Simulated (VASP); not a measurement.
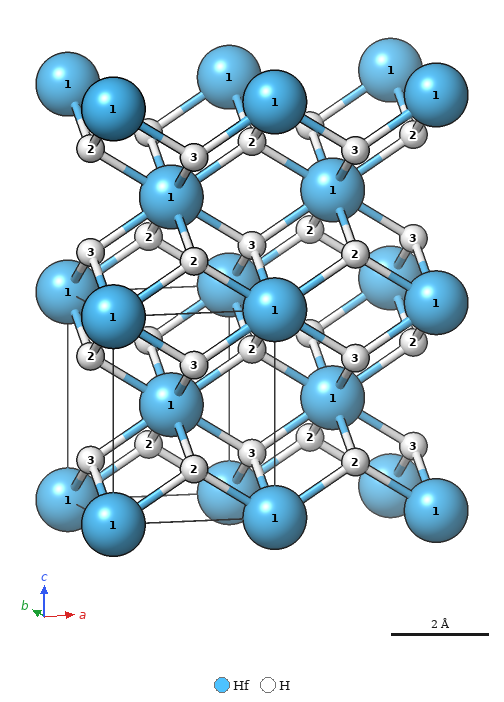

The structure as given in the input (ball-and-stick view of the cell 2 times as large as that of the calculation, set on its symmetry axes, repeated 2 × 1 × 2, seen slightly off an axis; atoms are numbered from 1 in the order of the input).

Charges calculation of HfH2 (part 1 of 2)

HfH2 (I4/mmm, 3 atoms in the cell), computed with Kohn-Sham DFT of a periodic cell, PBEsol with D4, spin-orbit coupling, VASP PAW PBE potentials, gw, no spin polarisation (VASP 6.6.1).

The structure derives from an entry of the Crystallography Open Database.

INCAR
```
  PREC = Accurate
  ENCUT = 600
  EDIFF = 1E-6
  ISMEAR = -1
  SIGMA = 0.02
  LREAL = False
  LASPH = True
  NELM = 60
  ALGO = Normal
  ISIF = 2
  LWAVE = False
  LCHARG = False
  MAGMOM = 0 0 0 0 0 0 0 0 0
  LORBIT = 11
  LSORBIT = True
  GGA_COMPAT = False
  LMAXMIX = 4
  GGA = PS
  IVDW = 13
  AMIX = 0.2
  BMIX = 1E-4
  AMIX_MAG = 0.8
  BMIX_MAG = 1E-4
```

KPOINTS
```
Automatic mesh
0
Gamma
  5 5 5
```

POSCAR
```
HfH2
3.2868
   -0.529086041134      0.529086041134      0.663411220640
    0.529086041134     -0.529086041134      0.663411220640
    0.529086041134      0.529086041134     -0.663411220640
Hf H
1 2
Direct
    0.0000000000      0.0000000000      0.0000000000
    0.2500000000      0.7500000000      0.5000000000
    0.7500000000      0.2500000000      0.5000000000
```

Command:
```bash
cat potpaw_PBE.64/Hf_sv_GW/POTCAR potpaw_PBE.64/H_GW/POTCAR > POTCAR
mpirun -np 1 vasp_ncl > vasp.out
```

OSZICAR
```
N       E                     dE             d eps       ncg     rms          rms(c)
DAV:   1     0.107336616104E+03    0.10734E+03   -0.84727E+03   792   0.137E+03
DAV:   2    -0.173621977625E+02   -0.12470E+03   -0.12112E+03  1020   0.329E+02
DAV:   3    -0.246175229938E+02   -0.72553E+01   -0.72232E+01  1022   0.801E+01
DAV:   4    -0.246822478133E+02   -0.64725E-01   -0.64695E-01   956   0.733E+00
DAV:   5    -0.246828471596E+02   -0.59935E-03   -0.59932E-03  1030   0.604E-01    0.792E+01
DAV:   6    -0.236871257047E+02    0.99572E+00   -0.60164E-01   946   0.596E+00    0.624E+01
DAV:   7    -0.230933073077E+02    0.59382E+00   -0.61024E+00   904   0.178E+01    0.136E+01
DAV:   8    -0.231793928626E+02   -0.86086E-01   -0.31041E-01   920   0.458E+00    0.604E+01
DAV:   9    -0.228721921411E+02    0.30720E+00   -0.11482E+00   862   0.921E+00    0.378E+01
DAV:  10    -0.228759342114E+02   -0.37421E-02   -0.34392E-02   912   0.147E+00    0.197E+01
DAV:  11    -0.228754132524E+02    0.52096E-03   -0.59003E-04   964   0.218E-01    0.173E+01
DAV:  12    -0.228754219181E+02   -0.86657E-05   -0.40118E-04   938   0.132E-01    0.108E+01
DAV:  13    -0.228754629066E+02   -0.40988E-04   -0.92256E-05   866   0.684E-02    0.918E+00
DAV:  14    -0.228754344871E+02    0.28419E-04   -0.43002E-05   884   0.614E-02    0.457E+00
DAV:  15    -0.228754292236E+02    0.52635E-05   -0.34703E-05   954   0.529E-02    0.138E+00
DAV:  16    -0.228754312377E+02   -0.20141E-05   -0.39329E-06   976   0.181E-02    0.298E-01
DAV:  17    -0.228754317356E+02   -0.49789E-06   -0.30329E-07   474   0.574E-03
   1 F= -.23192375E+02 E0= -.23192141E+02  d E =-.468391E-03  mag=    -0.0000     0.0000    -0.0000
```

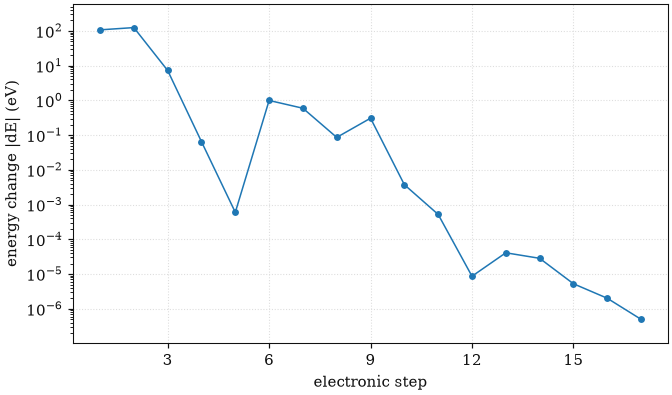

Convergence of the self-consistent field: energy change |dE| against the electronic step. It takes 17 electronic steps. The density is held fixed in the first few steps, and dE rises again when its update begins.

Parts of OUTCAR
```
PREC = Accurate
   ENCUT = 600
   EDIFF = 1E-6
   ISMEAR = -1
   LREAL = False
   LASPH = True
   NELM = 60
   ISIF = 2
   LORBIT = 11
   LSORBIT = True
   GGA = PS
   IVDW = 13
   AMIX = 0.2
   AMIX_MAG = 0.8

 ion  position               nearest neighbor table
   1  0.000  0.000  0.000-   3 2.05   2 2.05   2 2.05   3 2.05   2 2.05   3 2.05   3 2.05   2 2.05

   2  0.250  0.750  0.500-   1 2.05   1 2.05   1 2.05   1 2.05
   3  0.750  0.250  0.500-   1 2.05   1 2.05   1 2.05   1 2.05

  LATTYP: Found a body centered tetragonal cell.
 ALAT       =     3.4780000000
 C/A-ratio  =     1.2538815411

  Lattice vectors:

 A1 = (  -1.7390000000,   1.7390000000,   2.1805000000)
 A2 = (   1.7390000000,  -1.7390000000,   2.1805000000)
 A3 = (   1.7390000000,   1.7390000000,  -2.1805000000)

Analysis of symmetry for initial positions (statically):
=====================================================================
 Subroutine PRICEL returns:
 Original cell was already a primitive cell.

 Routine SETGRP: Setting up the symmetry group for a
 body centered tetragonal supercell.

 Subroutine GETGRP returns: Found 16 space group operations
 (whereof 16 operations were pure point group operations)
 out of a pool of 16 trial point group operations.

The static configuration has the point symmetry D_4h.

Analysis of symmetry for dynamics (positions and initial velocities):
=====================================================================
 Subroutine PRICEL returns:
 Original cell was already a primitive cell.

 Routine SETGRP: Setting up the symmetry group for a
 body centered tetragonal supercell.

 Subroutine GETGRP returns: Found 16 space group operations
 (whereof 16 operations were pure point group operations)
 out of a pool of 16 trial point group operations.

The dynamic configuration has the point symmetry D_4h.

Analysis of structural, dynamic, and magnetic symmetry:
=====================================================================
 Subroutine PRICEL returns:
 Original cell was already a primitive cell.

 Routine SETGRP: Setting up the symmetry group for a
 body centered tetragonal supercell.

 Subroutine GETGRP returns: Found 16 space group operations
 (whereof 16 operations were pure point group operations)
 out of a pool of 16 trial point group operations.

The overall configuration has the point symmetry D_4h.

 Subroutine INISYM returns: Found 16 space group operations
 (whereof 16 operations are pure point group operations),
 and found     1 'primitive' translations

----------------------------------------------------------------------------------------

                                     Primitive cell

  volume of cell :      26.3764

  direct lattice vectors                    reciprocal lattice vectors
    -1.739000000  1.739000000  2.180500000     0.000000000  0.287521564  0.229305205
     1.739000000 -1.739000000  2.180500000     0.287521564  0.000000000  0.229305205
     1.739000000  1.739000000 -2.180500000     0.287521564  0.287521564  0.000000000

  length of vectors
     3.286764709  3.286764709  3.286764709     0.367762868  0.367762868  0.406616895

  position of ions in fractional coordinates (direct lattice)
     0.000000000  0.000000000  0.000000000
     0.250000000  0.750000000  0.500000000
     0.750000000  0.250000000  0.500000000

  ion indices of the primitive-cell ions
   primitive index   ion index
                 1           1
                 2           2
                 3           3

----------------------------------------------------------------------------------------

 KPOINTS: Automatic mesh

Automatic generation of k-mesh.
 Grid dimensions read from file:
 generate k-points for:    5    5    5

 Generating k-lattice:

  Cartesian coordinates                     Fractional coordinates (reciprocal lattice)
     0.000000000  0.057504313  0.045861041     0.200000000  0.000000000  0.000000000
     0.057504313  0.000000000  0.045861041     0.000000000  0.200000000  0.000000000
     0.057504313  0.057504313  0.000000000     0.000000000  0.000000000  0.200000000

  Length of vectors
     0.073552574  0.073552574  0.081323379

  Shift w.r.t. Gamma in fractional coordinates (k-lattice)
     0.000000000  0.000000000  0.000000000

 Subroutine IBZKPT returns following result:
 ===========================================

 Found     18 irreducible k-points:

 Following reciprocal coordinates:
            Coordinates               Weight
  0.000000  0.000000  0.000000      1.000000
  0.200000  0.000000 -0.000000      8.000000
  0.400000  0.000000 -0.000000      8.000000
  0.200000  0.200000 -0.000000      8.000000
  0.400000  0.200000 -0.000000     16.000000
 -0.400000  0.200000  0.000000     16.000000
 -0.200000  0.200000  0.000000      4.000000
  0.400000  0.400000  0.000000      8.000000
 -0.400000  0.400000  0.000000      4.000000
  0.200000  0.200000  0.200000      8.000000
 -0.200000  0.200000  0.200000      4.000000
 -0.400000  0.400000  0.200000      8.000000
 -0.200000  0.400000  0.200000      8.000000
 -0.400000 -0.400000  0.200000      8.000000
 -0.200000 -0.400000  0.200000      8.000000
 -0.200000 -0.200000  0.200000      2.000000
 -0.400000  0.400000  0.400000      4.000000
 -0.400000 -0.400000  0.400000      2.000000
   k-points           NKPTS =     18   k-points in BZ     NKDIM =     18   number of bands    NBANDS=     22
   number of dos      NEDOS =    301   number of ions     NIONS =      3
   total plane-waves  NPLWV =  21952
   dimension x,y,z NGX =    28 NGY =   28 NGZ =   28
   dimension x,y,z NGXF=    56 NGYF=   56 NGZF=   56
   ions per type =               1   2
   NGX,Y,Z   is equivalent  to a cutoff of  14.16, 14.16, 14.16 a.u.
   NGXF,Y,Z  is equivalent  to a cutoff of  28.33, 28.33, 28.33 a.u.
 SYSTEM =  unknown system
   PREC   = accura    normal or accurate (medium, high low for compatibility)
   ISTART =      0    job   : 0-new  1-cont  2-samecut
   ICHARG =      2    charge: 1-file 2-atom 10-const
   ISPIN  =      1    spin polarized calculation?
   LNONCOLLINEAR =      T non collinear calculations
   LSORBIT =      T    spin-orbit coupling
   LASPH  =      T    aspherical Exc in radial PAW
   ENCUT  =  600.0 eV  44.10 Ry    6.64 a.u.   6.56  6.56  6.56*2*pi/ulx,y,z
   NELM   =     60;   NELMIN=  2; NELMDL= -5     # of ELM steps
   EDIFF  = 0.1E-05   stopping-criterion for ELM
   LREAL  =      F    real-space projection
   EDIFFG = 0.1E-04   stopping-criterion for IOM
   NSW    =      0    number of steps for IOM
   IBRION =     -1    ionic relax: 0-MD 1-quasi-New 2-CG
   NFREE  =      0    steps in history (QN), initial steepest desc. (CG)
   ISIF   =      2    stress and relaxation
   ISYM   =      2    0-nonsym 1-usesym 2-fastsym
   POTIM  = 0.5000    time-step for ionic-motion
   TEBEG  =    0.0;   TEEND  =   0.0 temperature during run
   PSTRESS=    0.0 pullay stress
   NELECT =      14.0000    total number of electrons
   NUPDOWN=      -1.0000    fix difference up-down
   EMIN   =  10.00;   EMAX   =-10.00  energy-range for DOS
   EFERMI =   0.00;   METHOD = LEGACY
   ISMEAR =    -1;   SIGMA  =   0.02  broadening in eV -4-tet -1-fermi 0-gaus
   EFERMI_NEDOS =   21; number of points for ismear=-14 and -15
   IALGO  =     38    algorithm
   IMIX   =      4    mixing-type and parameters
     AMIX     =   0.20;   BMIX     =  0.00
     AMIX_MAG =   0.80;   BMIX_MAG =  0.00
  volume/ion in A,a.u.               =       8.79        59.33
  Fermi-wavevector in a.u.,A,eV,Ry     =   1.325498  2.504828 23.904689  1.756945
  Thomas-Fermi vector in A             =   2.454954
   LORBIT       =     11    0 simple, 1 ext, 2 COOP (PROOUT), +10 PAW based schemes
   GGA     = PS    functional components
   LHFCALC =     F    Hartree Fock is set to
   AEXX    =    0.0000 exact exchange contribution
   IVDW    =    13    specifies the selected vdW correction
   VDW_S6         =  1.00000000  s6, scaling of the dipole-dipole dispersion
   VDW_S8         =  1.71885698  s8, scaling of the dipole-quadrupole dispersion
   VDW_A1         =  0.47901421  a1, scaling of the critical radii
   VDW_A2         =  5.96771589  a2, offset of the critical radii
   VDW_S9         =  1.00000000  s9, scaling of the three-body dispersion
   VDW_RADIUS     = 31.75063494  two-body interaction cutoff (in Angstroms)
   VDW_CNRADIUS   = 15.87531747  CN, coordination number cutoff (in Angstroms)
   LEPSILON=     F    determine dielectric tensor
   LRPA    =     F    only Hartree local field effects (RPA)
  energy-cutoff  :      600.00
  volume of cell :       26.38
 maximum number of plane-waves:      1776
 NGX is ok and might be reduce to    28
   NGX = 13   NGY = 13   NGZ = 13

 number of electron      14.0000000 magnetization       0.0000000      0.0000000      0.0000000

 number of electron      13.9999998 magnetization      -0.0000000     -0.0000000     -0.0000000

 number of electron      13.9999998 magnetization       0.0000000     -0.0000000      0.0000000

 number of electron      13.9999998 magnetization      -0.0000000      0.0000000     -0.0000000

 Free energy of the ion-electron system (eV)
  ---------------------------------------------------
  ext. energy  EPLUGINS =         0.00000000
  ---------------------------------------------------
  free energy    TOTEN  =       -22.87543174 eV

  energy without entropy =      -22.87496334  energy(sigma->0) =      -22.87519754

 E-fermi :   8.6192     XC(G=0): -11.9246     alpha+bet :-16.0546

 val. band max:        8.4700845882   @ k =  -0.2000   0.2000   0.0000
 cond. band min:       8.6194421705   @ k =  -0.2000  -0.2000   0.2000
 fundamental gap:      0.1493575823
 Fermi energy:         8.6192463288
```

Timing: the VASP run behind this (3 atoms in its input) took 33 s of wall time on one MPI rank of Intel Xeon 6975P-C (Granite Rapids). The host was shared, so the time is rough.
